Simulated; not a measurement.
# C4H5F3: single-point calculation

The run: single-point calculation of C4H5F3. Method and program: RKS PBE0-DH/6-31++G**.

Some settings of this run were made unusual or wrong on purpose. The geometry comes from this level: PBE0-D4/def2-TZVP.

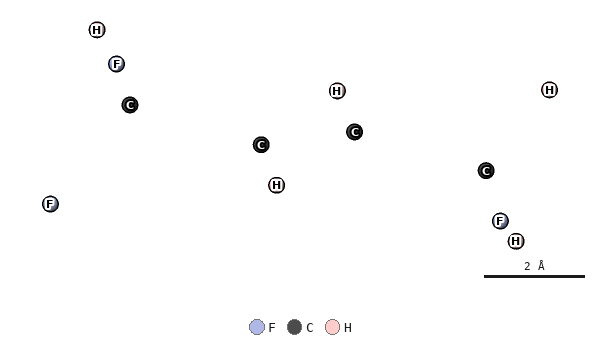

Fig. 1: The input geometry (stick view, seen at an oblique angle). Sticks are drawn by distance; a stretched bond gets none, so the picture shows separate pieces.

**The input**
```yaml
crystal:
  periodic: [false, false, false]
  atoms:
    - {symbol: F, position_ang: [1.749819, -4.306221, 0.858770]}
    - {symbol: C, position_ang: [0.658309, -2.625214, 2.514083]}
    - {symbol: C, position_ang: [-0.163305, -0.270867, 1.232061]}
    - {symbol: C, position_ang: [0.126859, 0.184182, -1.207893]}
    - {symbol: C, position_ang: [-0.716960, 2.559920, -2.451375]}
    - {symbol: F, position_ang: [-1.619871, 4.255444, -0.754355]}
    - {symbol: F, position_ang: [1.269442, 3.668135, -3.658864]}
    - {symbol: H, position_ang: [-0.958348, -3.563631, 3.409209]}
    - {symbol: H, position_ang: [2.040830, -2.192055, 3.995972]}
    - {symbol: H, position_ang: [-1.050440, 1.130600, 2.442272]}
    - {symbol: H, position_ang: [1.003677, -1.194331, -2.445352]}
    - {symbol: H, position_ang: [-2.194504, 2.249917, -3.870282]}
basis:
  gaussian: {orbitals: "6-31++G**"}
hamiltonian: {xc: {name: PBE0-DH}}
scf: {lower_state_search: full}
output: {forces: true}
```

Run as:
```bash
dft run in.yaml --threads 4 --pin off --events-out ev --progress --plain --max-ram 11315MiB
```

**Output**
```
Functional definition: PBE0-DH
  name "PBE0-DH"
  cite "Brémond & Adamo, J. Chem. Phys. 135, 024106 (2011) doi:10.1063/1.3604569"
  cite "Perdew, Burke & Ernzerhof, Phys. Rev. Lett. 77, 3865 (1996) doi:10.1103/PhysRevLett.77.3865"
  parameter a = 1/2
  parameter c = 1/8
  exchange = (1 - a)*pbe_x + a*exact_x
  correlation = (1 - c)*pbe_c + c*(mp2_os + mp2_ss)
1393 factors; integrals over basis functions are off by at most 4.2e-4 eV
mean field evaluation 1: about -12285.7931 eV, gradient 8.6e1 eV
mean field evaluation 2: about -12285.8686 eV, gradient 8.6e1 eV
mean field evaluation 4: about -12302.4352 eV, gradient 3.4e1 eV
mean field evaluation 8: about -12302.4352 eV, gradient 3.4e1 eV
mean field evaluation 16: about -12309.0792 eV, gradient 3.4e-3 eV
mean field evaluation 32: about -12292.7532 eV, gradient 5.3e1 eV
mean field evaluation 64: about -12302.0433 eV, gradient 5.5e0 eV
mean field -12309.07921992 eV, -452.3503179386 hartree, gradient 3.1e-6 eV, S^2 0.000000; 2 other end points of the search recorded, 0 dependent functions left out; unrestricted orbitals would lower it
7 core orbitals not correlated: weight in the atoms' cores, before any rotation towards them, 1.000 or more for the frozen orbitals, at most 0.000 for the correlated occupied ones
reference -12309.07927674 eV, -452.3503200266 hartree; 21, 21 occupied and 135, 135 virtual orbitals, 1393 factors
second order -53.19928858 eV of doubles, -0.00000000 eV of singles
the calculation of the forces begins
Total energy: -12315.72918781 eV, -452.5946997510 hartree
Atom 0 at     1.749819    -4.306221     0.858770 Å, force    -0.884093     1.375139     1.273640 eV/Å
Atom 1 at     0.658309    -2.625214     2.514083 Å, force    -0.049918    -0.715411     1.884490 eV/Å
Atom 2 at    -0.163305    -0.270867     1.232061 Å, force    -0.520382     0.915963     0.847690 eV/Å
Atom 3 at     0.126859     0.184182    -1.207893 Å, force     0.586136    -1.079017    -0.933204 eV/Å
Atom 4 at    -0.716960     2.559920    -2.451375 Å, force    -0.878144     0.845473    -1.223447 eV/Å
Atom 5 at    -1.619871     4.255444    -0.754355 Å, force     0.684554    -1.519624    -1.383290 eV/Å
Atom 6 at     1.269442     3.668135    -3.658864 Å, force    -1.630016    -0.969414     0.933974 eV/Å
Atom 7 at    -0.958348    -3.563631     3.409209 Å, force     2.446136     1.291885    -1.371098 eV/Å
Atom 8 at     2.040830    -2.192055     3.995972 Å, force    -1.990464    -0.734733    -2.241149 eV/Å
Atom 9 at    -1.050440     1.130600     2.442272 Å, force     1.372449    -2.110055    -2.008311 eV/Å
Atom 10 at     1.003677    -1.194331    -2.445352 Å, force    -1.315124     2.099912     2.121079 eV/Å
Atom 11 at    -2.194504     2.249917    -3.870282 Å, force     2.178864     0.599882     2.099626 eV/Å
Dipole moment:    -0.761019    -1.254195     1.197864 e Å
```

**What the run reported**

| quantity | value |
| --- | --- |
| outcome | converged |
| total energy | −12315.7292 eV |
| mean-field energy | −12309.0793 eV |
| SCF solution under orbital rotations | stable within restricted orbitals |
| largest force (length of the vector) | 3.262 eV/Å |
| dipole moment | 9.10 D |
| hardware | 4 threads of Arm Neoverse V1, 23 GiB of memory available, shared host |
| wall time | 15 s (CPU time 54 s) |
| peak memory | 0.64 GiB |

**Diagnosis**

A setting was made wrong on purpose: the coordinates are scaled as if typed in the wrong unit. The program still converged, but the numbers can't be taken as results for the intended system.
